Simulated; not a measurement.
# Sn4As3: from the listed structure to its properties, part 2 of 3

The task, for Sn4As3: relax cell and atoms.

DFT PBE, scalar-relativistic, plane waves, PAW.

## (3) A loose first relaxation

File input.yaml:

```yaml
crystal:
  lattice:
    - [2.041686387, 1.1787681851, 12.0006217449]
    - [-2.041686387, 1.1787681851, 12.0006217449]
    - [0.0, -2.3575363702, 12.0006217449]
  atoms:
    - { symbol: Sn, position: [0.8571, 0.8571, 0.8571] }
    - { symbol: Sn, position: [0.1429, 0.1429, 0.1429] }
    - { symbol: Sn, position: [0.7143, 0.7143, 0.7143] }
    - { symbol: Sn, position: [0.2857, 0.2857, 0.2857] }
    - { symbol: As, position: [0.0, 0.0, 0.0] }
    - { symbol: As, position: [0.5714, 0.5714, 0.5714] }
    - { symbol: As, position: [0.4286, 0.4286, 0.4286] }
basis:
  ecutwfc: 420
kpoints:
  mp_grid: { grid: [6, 6, 6] }
hamiltonian:
  xc: pbe
scf:
  occupations: { method: gaussian, width: 0.1 }
output:
  forces: true
  stress: true
  eigenvalues: true
relax:
  adjacent_minimum: "off"
  f_tol: 0.05
  max_steps: 80
  cell: { stress_tol: 0.5 }
```

Launch:

```sh
$ dft run input.yaml --threads 2 --pin off --max-ram 5120MiB --backend cpu --events-out ev --progress --plain --runs-dir out
```

Output:

```text
Warning: RAYON_NUM_THREADS=2 ignored (pool sized by the plan → 2); use --threads N
basis.fft_grid_basis auto: the FFT boxes are laid along the combinations [[1, 0, -1], [0, 1, -1], [0, 0, 1]] of the cell's own vectors, 4.083, 4.083 and 12.230 Å long. The dense box has 30×30×90 points. Along the cell's own vectors, as sized, it would have 90×90×90, 9.00 times as many. Of the 12 symmetry operations that the crystal satisfies within crystal.symmetry.tolerance (time reversal apart; of a slab, those that keep its plane) the dense box along the cell's own vectors carries 12, and the one as laid loses 8 of those. basis.fft_grid_basis: typed keeps the cell's own vectors: state it where this run's energies or levels are differenced outside the engine with another run's, or held beside a run that keeps those vectors.
Engine: dft, x86_64-unknown-linux-gnu
Pseudopotentials: kind: paw
Pseudopotential: Sn, paw, valence charge 14, recommended cutoff 420 eV (normal), Sn.paw
Pseudopotential: As, paw, valence charge 15, recommended cutoff 420 eV (normal), As.paw
Functional definition: PBE
  parameter kappa = 0.804
  parameter beta = 0.06672455060314922
  exchange = pbe_x(kappa = kappa, mu = beta*pi^2/3)
  correlation = pbe_c(beta = beta)
Crystal: 7 atoms, lattice volume = 173.290 Å³
Basis set: ecut = 420 eV, 3401 PW (Γ), FFT grids on a1−a3, a2−a3, a3, exchange–correlation on 60×60×180 points (8 copies of the dense FFT grid, shifted against one another)
Bands: 61, of which v1, the nominal top of the filled ones, is band 51 counted from 1 (50 counted from 0)
Symmetry: 12 space group operations
Space group: R-3m (ITA 166), of the structure as read, at distance tolerance 5.6e-5 Å
k-points: 32 of 216
Non-local potential: Sn, projectors of the file, l = 0: 2, l = 1: 2, l = 2: 2, l = 3: 2
Non-local potential: As, projectors of the file, l = 0: 2, l = 1: 2, l = 2: 3, l = 3: 1
PAW form: soft (Blöchl's): semilocal exchange-correlation on the pseudo side does not see the compensation charge
PAW one-centre angular grid: Sn, 590 points (default); XC on 64 Gauss nodes
PAW one-centre angular grid: As, 590 points (default); XC on 64 Gauss nodes
Initial density: superposition of atomic densities (neutral atoms: chi_scale 0, normalization atom), corrected by the library's trained network
Initial wavefunctions: pseudopotential atomic-orbital guess
Functional: x = pbe(κ = 0.804, μ = 0.2195149727645171), c = pbe(β = 0.06672455060314922)
SCF iter   1: F=—  HF=-38665.336804 eV  |F-HF|=—  |Δ(HF+E_count)|=         —  Δρ=1.38e-3  dr2=9.62e-3  ethr=1.77e-3  ⟨swp⟩=6.8  Hψ=7676  notcnv=0  defer=10
preconditioner: auto → Kerker (q_TF=auto, 2.494 Å⁻¹)  [metal: Δε(μ)=0.005 eV  Ē_g=17.554 eV  σ=0.100 eV  W_gap=0.03  n_scr=50 (ndim 8)  ℏωp=23.8 eV  f_vac=0.001  D(μ)=2.32/eV (n_scr^D=4)]
SCF iter   2: F=—  HF=-38665.333042 eV  |F-HF|=—  |Δ(HF+E_count)|=   3.76e-3  Δρ=7.58e-4  dr2=3.55e-3  ethr=9.53e-6  ⟨swp⟩=2.0  Hψ=3257  notcnv=0  defer=13
SCF iter   3: F=—  HF=-38665.332792 eV  |F-HF|=—  |Δ(HF+E_count)|=   2.49e-4  Δρ=3.29e-4  dr2=9.09e-4  ethr=3.52e-6  ⟨swp⟩=2.1  Hψ=2969  notcnv=0  defer=13
SCF iter   4: F=—  HF=-38665.332775 eV  |F-HF|=—  |Δ(HF+E_count)|=   1.76e-5  Δρ=1.66e-4  dr2=8.09e-5  ethr=9.00e-7  ⟨swp⟩=1.8  Hψ=1930  notcnv=0  defer=13
SCF iter   5: F=—  HF=-38665.332770 eV  |F-HF|=—  |Δ(HF+E_count)|=   4.70e-6  Δρ=4.67e-5  dr2=7.68e-6  ethr=8.01e-8  ⟨swp⟩=2.0  Hψ=2955  notcnv=0  defer=13
SCF iter   6: F=—  HF=-38665.332770 eV  |F-HF|=—  |Δ(HF+E_count)|=   1.30e-7  Δρ=3.00e-5  dr2=2.04e-6  ethr=7.61e-9  ⟨swp⟩=2.0  Hψ=3450  notcnv=0  defer=13
SCF iter   7: F=—  HF=-38665.332769 eV  |F-HF|=—  |Δ(HF+E_count)|=   6.14e-7  Δρ=1.19e-5  dr2=2.72e-7  ethr=2.02e-9  ⟨swp⟩=2.0  Hψ=3442  notcnv=0  defer=13
SCF iter   8: F=-38665.332769 eV  HF=-38665.332769 eV  |F-HF|=9.88e-9  |Δ(HF+E_count)|=   4.91e-8  Δρ=2.56e-6  dr2=2.19e-8  ethr=9.90e-11  ⟨swp⟩=9.9  Hψ=8837  notcnv=0
SCF 1 converged in 8 iterations: F = -38665.332769 eV  dr2 = 2.19e-8
relax step   1: F+E_penalty+E_count = -38665.33276938 eV  Δ(F+E_penalty+E_count) = +0.000e0 eV  max|allowed force component| = 1.558e0 eV/Å  Δτ_max = 0.0000 Å  P = +1.384 GPa  Ω = 173.290 Å³  (8 SCF iters, dr2 threshold 1.00e-7 eV, accepted)
Crystal: 7 atoms, lattice volume = 177.118 Å³
Basis set: ecut = 420 eV, 3413 PW (Γ), FFT grids on a1−a3, a2−a3, a3, exchange–correlation on 60×60×180 points (8 copies of the dense FFT grid, shifted against one another)
Initial density: handed on by an earlier stage of this run
Initial wavefunctions: those handed on with the density
iter 1 solved again at ethr=2.46e-4 eV; its pass at ethr=3.10e-3 eV (dr2=2.49e-1 eV) is discarded
SCF iter   1: F=—  HF=-38665.777829 eV  |F-HF|=—  |Δ(HF+E_count)|=         —  Δρ=6.94e-3  dr2=2.44e-1  ethr=2.46e-4  ⟨swp⟩=1.3  Hψ=10805  notcnv=0
preconditioner: auto → Kerker (q_TF=auto, 2.484 Å⁻¹)  [metal: Δε(μ)=0.009 eV  Ē_g=17.484 eV  σ=0.100 eV  W_gap=0.05  n_scr=50 (ndim 8)  ℏωp=23.5 eV  f_vac=0.000  D(μ)=2.25/eV (n_scr^D=4)]
SCF iter   2: F=—  HF=-38665.761178 eV  |F-HF|=—  |Δ(HF+E_count)|=   1.67e-2  Δρ=3.86e-3  dr2=1.07e-1  ethr=2.42e-4  ⟨swp⟩=1.0  Hψ=1952  notcnv=0
SCF iter   3: F=—  HF=-38665.753632 eV  |F-HF|=—  |Δ(HF+E_count)|=   7.55e-3  Δρ=7.18e-4  dr2=9.31e-3  ethr=1.06e-4  ⟨swp⟩=1.0  Hψ=1952  notcnv=0
SCF iter   4: F=—  HF=-38665.753063 eV  |F-HF|=—  |Δ(HF+E_count)|=   5.69e-4  Δρ=4.74e-4  dr2=1.79e-3  ethr=9.21e-6  ⟨swp⟩=2.1  Hψ=3214  notcnv=0
SCF iter   5: F=—  HF=-38665.752841 eV  |F-HF|=—  |Δ(HF+E_count)|=   2.22e-4  Δρ=1.92e-4  dr2=4.47e-4  ethr=1.77e-6  ⟨swp⟩=2.0  Hψ=2619  notcnv=0
SCF iter   6: F=—  HF=-38665.752821 eV  |F-HF|=—  |Δ(HF+E_count)|=   2.01e-5  Δρ=1.05e-4  dr2=5.11e-5  ethr=4.42e-7  ⟨swp⟩=1.2  Hψ=1959  notcnv=0
SCF iter   7: F=—  HF=-38665.752825 eV  |F-HF|=—  |Δ(HF+E_count)|=   4.39e-6  Δρ=2.59e-5  dr2=2.00e-6  ethr=5.06e-8  ⟨swp⟩=2.6  Hψ=3071  notcnv=0
SCF iter   8: F=-38665.752825 eV  HF=-38665.752825 eV  |F-HF|=2.95e-7  |Δ(HF+E_count)|=   3.10e-7  Δρ=8.66e-6  dr2=3.65e-7  ethr=6.93e-10  ⟨swp⟩=8.1  Hψ=9127  notcnv=0
SCF 2 converged in 8 iterations: F = -38665.752825 eV  dr2 = 3.65e-7
relax step   2: F+E_penalty+E_count = -38665.75282499 eV  Δ(F+E_penalty+E_count) = -4.201e-1 eV  max|allowed force component| = 4.440e-1 eV/Å  Δτ_max = 0.1949 Å  P = +0.664 GPa  Ω = 177.118 Å³  energy of the carried Pulay correction = -8.343e-4 eV  (8 SCF iters, dr2 threshold 7.00e-7 eV, accepted)
Crystal: 7 atoms, lattice volume = 183.049 Å³
Basis set: ecut = 420 eV, 3533 PW (Γ), FFT grids on a1−a3, a2−a3, a3, exchange–correlation on 60×60×180 points (8 copies of the dense FFT grid, shifted against one another)
iter 1 solved again at ethr=4.41e-5 eV; its pass at ethr=3.10e-3 eV (dr2=4.45e-2 eV) is discarded
SCF iter   1: F=—  HF=-38665.765432 eV  |F-HF|=—  |Δ(HF+E_count)|=         —  Δρ=5.36e-3  dr2=4.47e-2  ethr=4.41e-5  ⟨swp⟩=2.0  Hψ=10129  notcnv=0
preconditioner: auto → Kerker (q_TF=auto, 2.471 Å⁻¹)  [metal: Δε(μ)=0.008 eV  Ē_g=17.401 eV  σ=0.100 eV  W_gap=0.04  n_scr=50 (ndim 8)  ℏωp=23.1 eV  f_vac=0.003  D(μ)=2.94/eV (n_scr^D=6)]
SCF iter   2: F=—  HF=-38665.760488 eV  |F-HF|=—  |Δ(HF+E_count)|=   4.94e-3  Δρ=3.00e-3  dr2=1.51e-2  ethr=4.41e-5  ⟨swp⟩=1.1  Hψ=2022  notcnv=0
SCF iter   3: F=—  HF=-38665.760315 eV  |F-HF|=—  |Δ(HF+E_count)|=   1.73e-4  Δρ=6.72e-4  dr2=1.44e-3  ethr=1.50e-5  ⟨swp⟩=2.8  Hψ=3595  notcnv=0
SCF iter   4: F=—  HF=-38665.760269 eV  |F-HF|=—  |Δ(HF+E_count)|=   4.59e-5  Δρ=2.48e-4  dr2=3.55e-4  ethr=1.42e-6  ⟨swp⟩=2.0  Hψ=3567  notcnv=0
SCF iter   5: F=—  HF=-38665.760203 eV  |F-HF|=—  |Δ(HF+E_count)|=   6.63e-5  Δρ=1.20e-4  dr2=9.18e-5  ethr=3.51e-7  ⟨swp⟩=2.0  Hψ=3539  notcnv=0
SCF iter   6: F=—  HF=-38665.760203 eV  |F-HF|=—  |Δ(HF+E_count)|=   6.03e-7  Δρ=5.52e-5  dr2=1.54e-5  ethr=9.09e-8  ⟨swp⟩=2.4  Hψ=2763  notcnv=0
SCF iter   7: F=—  HF=-38665.760202 eV  |F-HF|=—  |Δ(HF+E_count)|=   3.42e-7  Δρ=1.34e-5  dr2=7.20e-7  ethr=1.52e-8  ⟨swp⟩=2.0  Hψ=3569  notcnv=0
SCF iter   8: F=-38665.760202 eV  HF=-38665.760202 eV  |F-HF|=3.78e-7  |Δ(HF+E_count)|=   9.28e-8  Δρ=6.79e-6  dr2=2.42e-7  ethr=6.93e-10  ⟨swp⟩=6.9  Hψ=8585  notcnv=0
SCF 3 converged in 8 iterations: F = -38665.760202 eV  dr2 = 2.42e-7
relax step   3: F+E_penalty+E_count = -38665.76020190 eV  Δ(F+E_penalty+E_count) = -7.377e-3 eV  max|allowed force component| = 6.589e-1 eV/Å  Δτ_max = 0.1974 Å  P = +0.473 GPa  Ω = 183.049 Å³  energy of the carried Pulay correction = -2.091e-3 eV  (8 SCF iters, dr2 threshold 7.00e-7 eV, accepted)
[... 12 lines left out ...]
relax step   4: F+E_penalty+E_count = -38665.83299619 eV  Δ(F+E_penalty+E_count) = -7.279e-2 eV  max|allowed force component| = 1.336e-1 eV/Å  Δτ_max = 0.1054 Å  P = -0.051 GPa  Ω = 183.062 Å³  energy of the carried Pulay correction = -2.094e-3 eV  (8 SCF iters, dr2 threshold 7.00e-7 eV, accepted)
[... 11 lines left out ...]
relax step   5: F+E_penalty+E_count = -38665.83800712 eV  Δ(F+E_penalty+E_count) = -5.011e-3 eV  max|allowed force component| = 6.592e-2 eV/Å  Δτ_max = 0.0397 Å  P = -0.021 GPa  Ω = 182.325 Å³  energy of the carried Pulay correction = -1.940e-3 eV  (6 SCF iters, dr2 threshold 7.00e-7 eV, accepted)
[... 12 lines left out ...]
relax step   6: F+E_penalty+E_count = -38665.83889140 eV  Δ(F+E_penalty+E_count) = -8.843e-4 eV  max|allowed force component| = 1.589e-2 eV/Å  Δτ_max = 0.0169 Å  P = -0.005 GPa  Ω = 182.743 Å³  energy of the carried Pulay correction = -2.028e-3 eV  (7 SCF iters, dr2 threshold 2.72e-7 eV, accepted)
Initial wavefunctions: pseudopotential atomic-orbital guess (no wavefunctions were taken with the density)
iter 1 solved again at ethr=2.08e-7 eV; its pass at ethr=3.10e-3 eV (dr2=2.10e-4 eV) is discarded
SCF iter   1: F=—  HF=-38665.840912 eV  |F-HF|=—  |Δ(HF+E_count)|=         —  Δρ=5.50e-5  dr2=8.50e-7  ethr=2.08e-7  ⟨swp⟩=3.0  Hψ=11880  notcnv=0
preconditioner: auto → Kerker (q_TF=auto, 2.472 Å⁻¹)  [metal: Δε(μ)=0.015 eV  Ē_g=17.378 eV  σ=0.100 eV  W_gap=0.09  n_scr=50 (ndim 8)  ℏωp=23.1 eV  f_vac=0.001  D(μ)=2.97/eV (n_scr^D=6)]
SCF iter   2: F=—  HF=-38665.840936 eV  |F-HF|=—  |Δ(HF+E_count)|=   2.44e-5  Δρ=2.90e-5  dr2=3.23e-7  ethr=8.41e-10  ⟨swp⟩=2.1  Hψ=3567  notcnv=0
SCF iter   3: F=—  HF=-38665.840939 eV  |F-HF|=—  |Δ(HF+E_count)|=   2.72e-6  Δρ=9.97e-6  dr2=5.55e-8  ethr=3.20e-10  ⟨swp⟩=2.8  Hψ=2926  notcnv=0
SCF iter   4: F=-38665.840939 eV  HF=-38665.840939 eV  |F-HF|=4.15e-9  |Δ(HF+E_count)|=   2.39e-7  Δρ=1.52e-6  dr2=5.12e-9  ethr=6.93e-12  ⟨swp⟩=4.5  Hψ=8535  notcnv=0
SCF 7 converged in 4 iterations: F = -38665.840939 eV  dr2 = 5.12e-9
relax step   7: F+E_penalty+E_count = -38665.84093927 eV  Δ(F+E_penalty+E_count) = -2.048e-3 eV  max|allowed force component| = 1.613e-2 eV/Å  Δτ_max = 0.0000 Å  P = -0.005 GPa  Ω = 182.743 Å³  stress off target by 5.71e-2 GPa  SCF on the basis re-selected at this cell (its energy is not comparable with the rows above)  (4 SCF iters)
basis re-selected at this cell: Δ(F+E_penalty+E_count) = -2.048e-3 eV, ΔP = -0.000 GPa vs the last step (what re-selecting the basis moved, of the pressure what is left beyond the Pulay correction that the steps carried, after the strain that the cell walked since its last selection, with what the two solves' SCF thresholds leave and, on support functions, any second-order correction that the steps lacked; it is no measure of the basis error at this ecutwfc). This SCF's stress stands 5.71e-2 GPa from its target on what of the cell is left free (relax.cell.stress_tol is 5.00e-1 GPa) and its largest allowed force component is 1.61e-2 eV/Å (relax.f_tol is 5.00e-2 eV/Å): within both
SCF converged after 4 iterations
Free energy (F): -38665.840939 eV
Harris-Foulkes:  -38665.840939 eV  (|F-HF|=4.15e-9)
Internal energy: -38665.826067 eV  (E = F + TS)
E sigma→0 (E₀):  -38665.833503 eV
Entropy (-TS):   -0.014872 eV (-2.125 meV/atom)
Fermi energy:    9.670730 eV
--- Per-component energies (eV) ---
  E_band       = -1091.057183
  E_kinetic    = 1051.058146
  E_local      = -8963.736662  (includes V_loc(G=0)·N_el)
  E_nonlocal   = -2142.082841
  E_hartree    = 5151.378366
  E_xc         = -1767.861274
  E_vxc        = -621.364224  (∫ρ·V_xc dr)
  E_paw        = -22046.374161  (= ΣΔE_a)
  E_vpaw       = -717.680811  (= ΣTr[D̂ρ^β])
  E_aug_tail   = 0.000020  (compensation charges beyond the density's cutoff)
  E_ewald      = -9948.207661
  E_smearing   = -0.014872  (= −TS)
  E_closure    = 0.000000  (closes the sum)
  Σ components = -38665.840939   (vs F -38665.840939, Δ=0.00e0)
--- Forces (eV/Å), atoms counted from 1 ---
  atom   1  Sn    -0.00000000     0.00000000     0.00286853
  atom   2  Sn     0.00000000    -0.00000000    -0.00286853
  atom   3  Sn     0.00000000    -0.00000000    -0.01495053
  atom   4  Sn    -0.00000000     0.00000000     0.01495053
  atom   5  As     0.00000000     0.00000000    -0.00000000
  atom   6  As     0.00000000     0.00000000    -0.01613023
  atom   7  As    -0.00000000    -0.00000000     0.01613023
  max |Σ_I F_I| component: 3.47e-18 eV/Å
--- Stress (GPa, compression-positive) ---
        0.021393       0.000000      -0.000000
        0.000000       0.021393      -0.000000
       -0.000000      -0.000000      -0.057132
  P = ⅓ Tr σ = -0.0048 GPa (-0.048 kbar)
--- Band table (eV; the first three rows and the last of 32) ---
  k-point 0: bands = ["-25.6406", "-25.6406", "-25.6406", "-25.6406", "-25.6366", "-25.6366", "-25.6339", "-25.6339", "-25.6339", "-25.6339", "-25.6017", "-25.6017", "-25.5995", "-25.5914", "-25.5914", "-11.7402", "-11.7402", "-11.7326", "-11.7326", "-11.7301", "-11.7300", "-11.7272", "-11.7272", "-11.7148", "-11.7148", "-11.6965", "-11.6965", "-11.6519", "-11.6519", "-11.6465", "-11.6095", "-11.6095", "-11.6032", "-11.5863", "-11.5863", "-2.7616", "-2.1675", "-1.8899", "2.0268", "2.1079", "5.4286", "5.7057", "8.6871", "8.6871", "8.7949", "8.7949", "8.8893", "8.8893", "9.5450", "9.6637", "10.2185", "11.0764", "11.0764", "11.7880", "12.5065", "12.5065", "12.5261", "12.5261", "12.6316", "12.9412", "14.7539"]
  k-point 1: bands = ["-25.6406", "-25.6406", "-25.6405", "-25.6405", "-25.6365", "-25.6365", "-25.6339", "-25.6339", "-25.6338", "-25.6338", "-25.6018", "-25.6017", "-25.5994", "-25.5914", "-25.5912", "-11.7453", "-11.7387", "-11.7362", "-11.7314", "-11.7307", "-11.7275", "-11.7243", "-11.7232", "-11.7160", "-11.7135", "-11.6960", "-11.6943", "-11.6539", "-11.6452", "-11.6390", "-11.6154", "-11.6111", "-11.6068", "-11.5872", "-11.5848", "-2.4919", "-1.9300", "-1.6402", "2.1487", "2.4011", "4.7290", "5.1185", "6.8606", "7.7938", "7.9672", "8.2323", "8.2595", "8.8309", "9.0908", "9.5251", "10.3219", "11.3093", "11.6318", "11.9697", "12.0227", "12.1115", "12.6854", "13.5828", "14.0172", "14.2729", "14.3729"]
  k-point 2: bands = ["-25.6407", "-25.6407", "-25.6405", "-25.6405", "-25.6363", "-25.6363", "-25.6339", "-25.6339", "-25.6334", "-25.6334", "-25.6019", "-25.6017", "-25.5991", "-25.5913", "-25.5908", "-11.7560", "-11.7417", "-11.7400", "-11.7343", "-11.7270", "-11.7242", "-11.7205", "-11.7145", "-11.7133", "-11.7093", "-11.6925", "-11.6908", "-11.6578", "-11.6359", "-11.6305", "-11.6206", "-11.6125", "-11.6091", "-11.5908", "-11.5838", "-1.7473", "-1.3085", "-1.0381", "2.2449", "2.8027", "3.1303", "4.0676", "5.6699", "6.3443", "7.2226", "7.4177", "7.4981", "8.2152", "8.4315", "8.6777", "10.2433", "10.2953", "10.7017", "11.0503", "12.8581", "13.1141", "13.1429", "13.9132", "14.2738", "14.4351", "14.9832"]
  k-point 31: bands = ["-25.6406", "-25.6406", "-25.6406", "-25.6406", "-25.6366", "-25.6366", "-25.6339", "-25.6339", "-25.6339", "-25.6339", "-25.6017", "-25.6017", "-25.5995", "-25.5914", "-25.5914", "-11.7403", "-11.7403", "-11.7327", "-11.7327", "-11.7302", "-11.7300", "-11.7270", "-11.7270", "-11.7149", "-11.7149", "-11.6965", "-11.6965", "-11.6519", "-11.6519", "-11.6465", "-11.6094", "-11.6094", "-11.6032", "-11.5864", "-11.5864", "-2.6848", "-2.4079", "-1.6786", "1.3394", "3.5094", "3.8632", "6.7575", "8.6936", "8.6936", "8.7906", "8.7906", "8.8824", "8.8824", "8.9052", "10.0176", "10.2406", "11.3356", "11.3356", "11.6300", "11.6300", "11.8008", "12.3102", "13.7172", "13.7362", "13.7362", "14.1100"]
--- Relaxed structure (6 steps of the walk, 6 accepted, 1 SCFs on fresh bases) ---
  F+E_penalty+E_count = -38665.84093927 eV   max|allowed force component| = 1.613e-2 eV/Å   (the final SCF, on the basis selected at the relaxed cell)
  cell:  # Å, volume = 182.7434 Å³
    - [2.0786929041916338, 1.200133907797603, 12.20872853959671]
    - [-2.0786929041916338, 1.200133907797603, 12.20872853959671]
    - [-5.676760967372793e-35, -2.4002678155952104, 12.20872853959671]
  atoms:
    - { symbol: Sn, position: [0.8651437334728279, 0.8651437334728279, 0.8651437334728279] }
    - { symbol: Sn, position: [0.13485626652717214, 0.13485626652717214, 0.13485626652717217] }
    - { symbol: Sn, position: [0.7105841640519126, 0.7105841640519126, 0.7105841640519126] }
    - { symbol: Sn, position: [0.28941583594808745, 0.28941583594808745, 0.28941583594808745] }
    - { symbol: As, position: [-2.2715440013233736e-19, -2.271544001323374e-19, -2.2715440013233707e-19] }
    - { symbol: As, position: [0.5703927111251118, 0.5703927111251118, 0.5703927111251118] }
    - { symbol: As, position: [0.42960728887488864, 0.42960728887488864, 0.4296072888748885] }
```

Wall time 40 s (2 threads of Intel Xeon 6975P-C (Granite Rapids), shared host); peak memory 0.7 GiB.

The steps of the relaxation:

```csv
step,energy from step 1 (eV/cell),largest force component (eV/Å),pressure (GPa),volume (Å³)
1,0.0000,1.5581,1.38,173.29
2,-0.4201,0.4440,0.66,177.12
3,-0.4274,0.6589,0.47,183.05
4,-0.5002,0.1336,-0.05,183.06
5,-0.5052,0.0659,-0.02,182.32
6,-0.5061,0.0159,0.00,182.74
7,-0.5082,0.0161,0.00,182.74
```

Step 1 is the start. Step 7 repeats the geometry before it on a plane-wave basis chosen anew for that cell, so its energy need not be comparable with the rows above.

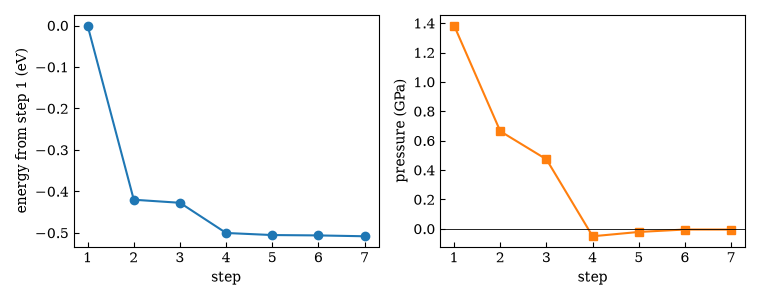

Energy and pressure along the relaxation.

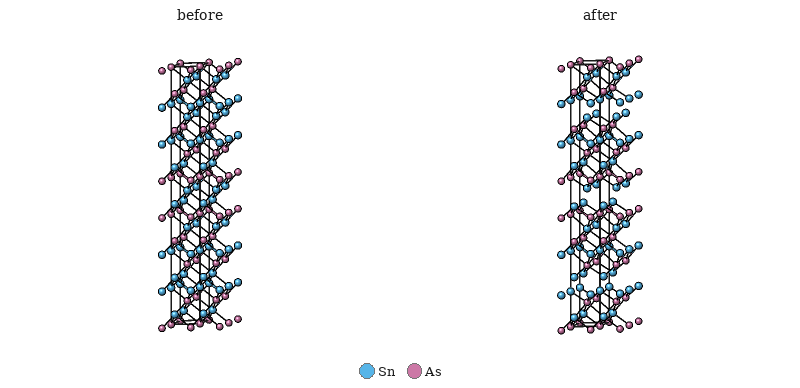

The structure before (left) and after (right) the relaxation, drawn at the same scale.

Lengths and angles in the start's conventional setting:

|  | before | after | change |
| --- | --- | --- | --- |
| a (Å) | 4.083 | 4.157 | +1.8 % |
| b (Å) | 4.083 | 4.157 | +1.8 % |
| c (Å) | 36.002 | 36.626 | +1.7 % |
| volume (Å³/atom) | 24.76 | 26.11 | +5.5 % |
| shortest distance (Å) | 2.913 | 2.785 | -4.4 % |
| space group (0.01 Å) | R-3m | R-3m | same |

Forces and stress were held to the start's 12 operations: a distortion of lower symmetry was not tested.

(Part 2 of 3 ends here.)
